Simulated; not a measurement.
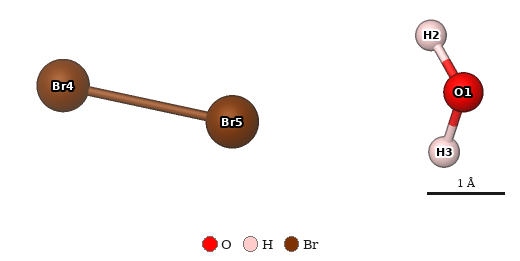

Fig. 1: The structure as given in the input (ball-and-stick view, seen on its broad side; atoms are numbered from 1 in the order of the input). Bond lengths as drawn: Br–Br 2.28 Å and H–O 0.96 Å.

Geometry relaxation, with input and output: H₂Br₂O

System: H₂Br₂O.
Method: RKS PBE-D4/def2-SVP.

Figures and captions count atoms from 1; the log counts them from 0 in places.

**The input**
```yaml
crystal:
  periodic: [false, false, false]
  atoms:
    - {symbol: O, position_ang: [0.237000, -0.186000, -1.801500]}
    - {symbol: H, position_ang: [0.391800, 0.669900, -1.397200]}
    - {symbol: H, position_ang: [-0.628800, -0.483900, -1.515400]}
    - {symbol: Br, position_ang: [0.119900, 0.259600, 3.461500]}
    - {symbol: Br, position_ang: [-0.119900, -0.259600, 1.252700]}
basis:
  gaussian: {orbitals: def2-SVP}
hamiltonian: {xc: pbe, dispersion: d4}
relax: {f_tol: 0.03, max_steps: 250}
```

Machine: 4 threads of Intel Xeon @ 2.50GHz, 31 GiB of memory available, shared host.

Run as:
```bash
dft run in.yaml --threads 4 --pin off --events-out ev --progress --plain --max-ram 9574MiB
```

**Log**
```
Functional definition: PBE
  name "PBE"
  cite "Perdew, Burke & Ernzerhof, Phys. Rev. Lett. 77, 3865 (1996) doi:10.1103/PhysRevLett.77.3865"
  parent pbe
  parameter kappa = 0.804
  parameter beta = 0.06672455060314922
  exchange = pbe_x(kappa = kappa, mu = beta*pi^2/3)
  correlation = pbe_c(beta = beta)
949 factors; their error is unknown
mean field evaluation 1: about -142125.3879 eV, gradient 5.3e1 eV
mean field evaluation 2: about -142058.4819 eV, gradient 1.4e2 eV
mean field evaluation 4: about -142129.4418 eV, gradient 1.7e1 eV
mean field evaluation 8: about -142130.1245 eV, gradient 1.4e-1 eV
mean field evaluation 16: about -142130.0164 eV, gradient 2.9e-4 eV
mean field -142130.01637026 eV, -5223.1817624220 hartree, gradient 1.5e-5 eV, S^2 0.000000; 0 other end points of the search recorded, 0 dependent functions left out
the calculation of the forces begins
reference -142130.01639764 eV, -5223.1817634280 hartree; 40, 40 occupied and 48, 48 virtual orbitals, 949 factors
relax step   1: F+E_penalty+E_count = -142130.09126063 eV  Δ(F+E_penalty+E_count) = +0.000e0 eV  max|allowed force component| = 1.064e0 eV/Å  Δτ_max = 0.0000 Å  (27 SCF iters, accepted)
these checks for a lower state are left out or cut short: starts, cluster_reference, orbital_swaps, neighbouring_geometries, increment
949 factors; their error is unknown
mean field -142130.16090814 eV, -5223.1870740910 hartree, gradient 5.9e-5 eV, S^2 0.000000; 0 other end points of the search recorded, 0 dependent functions left out
the calculation of the forces begins
reference -142130.16093676 eV, -5223.1870751427 hartree; 40, 40 occupied and 48, 48 virtual orbitals, 949 factors
relax step   2: F+E_penalty+E_count = -142130.23802181 eV  Δ(F+E_penalty+E_count) = -1.468e-1 eV  max|allowed force component| = 1.673e0 eV/Å  Δτ_max = 0.1954 Å  (30 SCF iters, accepted)
these checks for a lower state are left out or cut short: starts, cluster_reference, orbital_swaps, neighbouring_geometries, increment
949 factors; their error is unknown
mean field -142130.20285587 eV, -5223.1886156416 hartree, gradient 5.5e-5 eV, S^2 0.000000; 0 other end points of the search recorded, 0 dependent functions left out
the calculation of the forces begins
reference -142130.20288468 eV, -5223.1886167003 hartree; 40, 40 occupied and 48, 48 virtual orbitals, 949 factors
relax step   3: F+E_penalty+E_count = -142130.28206578 eV  Δ(F+E_penalty+E_count) = -4.404e-2 eV  max|allowed force component| = 2.385e0 eV/Å  Δτ_max = 0.1993 Å  (32 SCF iters, accepted)
these checks for a lower state are left out or cut short: starts, cluster_reference, orbital_swaps, neighbouring_geometries, increment
949 factors; their error is unknown
mean field evaluation 32: about -142130.2083 eV, gradient 7.7e0 eV
mean field -142130.32249608 eV, -5223.1930123383 hartree, gradient 4.7e-5 eV, S^2 0.000000; 0 other end points of the search recorded, 0 dependent functions left out
the calculation of the forces begins
reference -142130.32252381 eV, -5223.1930133574 hartree; 40, 40 occupied and 48, 48 virtual orbitals, 949 factors
relax step   4: F+E_penalty+E_count = -142130.40112975 eV  Δ(F+E_penalty+E_count) = -1.191e-1 eV  max|allowed force component| = 3.330e-1 eV/Å  Δτ_max = 0.1595 Å  (32 SCF iters, accepted)
these checks for a lower state are left out or cut short: starts, cluster_reference, orbital_swaps, neighbouring_geometries, increment
949 factors; their error is unknown
mean field -142130.32764329 eV, -5223.1932014946 hartree, gradient 8.9e-5 eV, S^2 0.000000; 0 other end points of the search recorded, 0 dependent functions left out
the calculation of the forces begins
reference -142130.32767112 eV, -5223.1932025176 hartree; 40, 40 occupied and 48, 48 virtual orbitals, 949 factors
relax step   5: F+E_penalty+E_count = -142130.40664679 eV  Δ(F+E_penalty+E_count) = -5.517e-3 eV  max|allowed force component| = 3.670e-2 eV/Å  Δτ_max = 0.0690 Å  (24 SCF iters, accepted)
these checks for a lower state are left out or cut short: starts, cluster_reference, orbital_swaps, neighbouring_geometries, increment
949 factors; their error is unknown
mean field -142130.32894540 eV, -5223.1932493463 hartree, gradient 7.0e-5 eV, S^2 0.000000; 0 other end points of the search recorded, 0 dependent functions left out
the calculation of the forces begins
reference -142130.32897329 eV, -5223.1932503714 hartree; 40, 40 occupied and 48, 48 virtual orbitals, 949 factors
relax step   6: F+E_penalty+E_count = -142130.40776466 eV  Δ(F+E_penalty+E_count) = -1.118e-3 eV  max|allowed force component| = 1.933e-2 eV/Å  Δτ_max = 0.0401 Å  (24 SCF iters, accepted)
949 factors; their error is unknown
mean field evaluation 64: about -142130.3289 eV, gradient 9.5e-4 eV
```

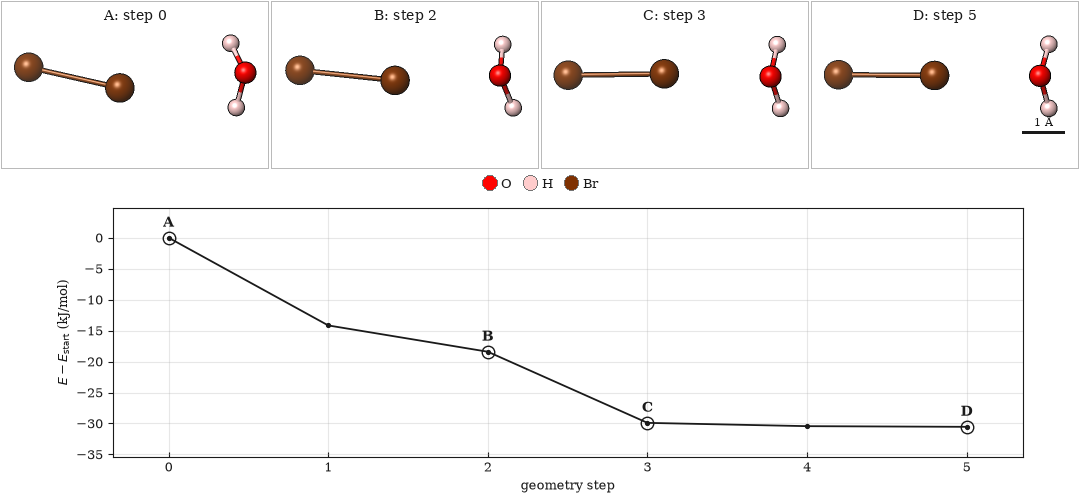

Fig. 2: Frames of the relaxation (ball-and-stick view, seen at a tilt) above the curves, on which the letters mark them (the first geometry is step 0 here and step 1 in the log).

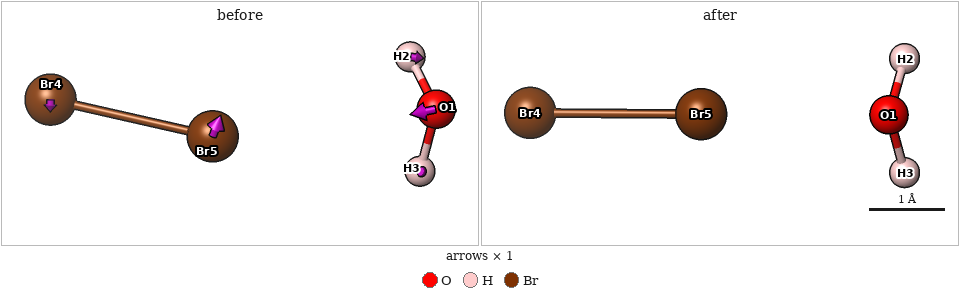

Fig. 3: Before (left) and after (right) the relaxation, at one scale (ball-and-stick view, seen at a tilt). The pink arrows give the displacements, at true length. The largest move after the best rigid fit is that of O1, 0.37 Å. By element the largest moves are O 0.37 Å, Br 0.34 Å, H 0.20 Å. Among the contacts that change: Br4–Br5 2.282 → 2.376 Å, O1–H2 0.959 → 0.978 Å. Among the angles that change: H2–O1–H3 107.3° → 102.9°. The energy falls by 30.5 kJ/mol in 5 geometry steps. Largest force component: 1.1 eV/Å at the start, 0.019 eV/Å at the end. (Atoms are counted from 1 in the order of the input.)

```
mean field -142130.32894540 eV, -5223.1932493464 hartree, gradient 7.0e-5 eV, S^2 0.000000; 1 other end points of the search recorded, 0 dependent functions left out
the calculation of the forces begins
reference -142130.32897329 eV, -5223.1932503714 hartree; 40, 40 occupied and 48, 48 virtual orbitals, 949 factors
Total energy: -142130.40779255 eV, -5223.1961469257 hartree
Atom 0 at     0.229949    -0.290310    -1.441831 Å, force    -0.006498     0.007868     0.011283 eV/Å
Atom 1 at     0.357379     0.667924    -1.588542 Å, force     0.011328     0.002984     0.001827 eV/Å
Atom 2 at    -0.733863    -0.403394    -1.560976 Å, force    -0.005170    -0.010763     0.006393 eV/Å
Atom 3 at    -0.014748     0.153709     3.472157 Å, force    -0.001863    -0.001189    -0.000173 eV/Å
Atom 4 at     0.161283    -0.127929     1.119292 Å, force     0.002203     0.001100    -0.019330 eV/Å
Dipole moment:    -0.253385     0.232428    -0.678097 e Å
```

**Trajectory as extended XYZ (Å, eV, eV/Å), 6 frames, from step=1 to step=6**
```
5
Properties=species:S:1:pos:R:3:forces:R:3 step=1 energy=-142130.09126
O     0.2370   -0.1860   -1.8015    0.8296  -0.8060  -0.4079
H     0.3918    0.6699   -1.3972   -0.1877   0.7031   0.3780
H    -0.6288   -0.4839   -1.5154   -0.7917   0.1056   0.1987
Br    0.1199    0.2596    3.4615    0.0029   0.1973   0.8955
Br   -0.1199   -0.2596    1.2527    0.1469  -0.2001  -1.0644
5
Properties=species:S:1:pos:R:3:forces:R:3 step=2 energy=-142130.23802
O     0.3037   -0.2683   -1.6372   -1.6727   0.6689   0.6781
H     0.3398    0.7067   -1.4139    0.0219  -0.9326  -0.2658
H    -0.6961   -0.4329   -1.5848    1.4724   0.2411  -0.2295
Br    0.1054    0.2593    3.4599   -0.1200  -0.0031   0.1580
Br   -0.0527   -0.2648    1.1761    0.2983   0.0257  -0.3409
5
Properties=species:S:1:pos:R:3:forces:R:3 step=3 energy=-142130.28207
O     0.2733   -0.3132   -1.4454   -2.3851   1.4681  -0.5343
H     0.3173    0.6998   -1.4352    0.2670  -1.3660   0.0252
H    -0.7365   -0.3910   -1.6632    2.0804  -0.1493   0.4658
Br    0.0412    0.2384    3.4387   -0.0517  -0.0672  -0.0220
Br    0.1046   -0.2339    1.1052    0.0894   0.1144   0.0652
5
Properties=species:S:1:pos:R:3:forces:R:3 step=4 energy=-142130.40113
O     0.2157   -0.3030   -1.4522    0.3330   0.0539   0.0904
H     0.3543    0.6588   -1.5512    0.0149   0.0403  -0.0525
H    -0.7392   -0.4031   -1.6010   -0.2999  -0.0432   0.0074
Br   -0.0225    0.1489    3.4804    0.0329   0.0240  -0.0485
Br    0.1917   -0.1017    1.1242   -0.0809  -0.0750   0.0032
5
Properties=species:S:1:pos:R:3:forces:R:3 step=5 energy=-142130.40665
O     0.2324   -0.2894   -1.4487   -0.0077  -0.0331   0.0043
H     0.3524    0.6752   -1.5495    0.0158   0.0264  -0.0105
H    -0.7321   -0.4020   -1.5612   -0.0147  -0.0106  -0.0050
Br   -0.0112    0.1758    3.4527   -0.0071  -0.0194   0.0154
Br    0.1585   -0.1596    1.1067    0.0137   0.0367  -0.0042
5
Properties=species:S:1:pos:R:3:forces:R:3 step=6 energy=-142130.40777
O     0.2299   -0.2903   -1.4418   -0.0065   0.0079   0.0113
H     0.3574    0.6679   -1.5885    0.0113   0.0030   0.0018
H    -0.7339   -0.4034   -1.5610   -0.0052  -0.0108   0.0064
Br   -0.0147    0.1537    3.4722   -0.0019  -0.0012  -0.0002
Br    0.1613   -0.1279    1.1193    0.0022   0.0011  -0.0193
```

**Results in brief**

- outcome: converged
- total energy: −142130.4078 eV
- mean-field energy: −142130.3290 eV
- dispersion energy: −0.0788 eV
- SCF solution under orbital rotations: stable
- largest force (length of the vector) at the end: 0.019 eV/Å
- dipole moment: 3.65 D
- wall time: 4.4 s (CPU time 15 s)
- peak memory: 0.15 GiB
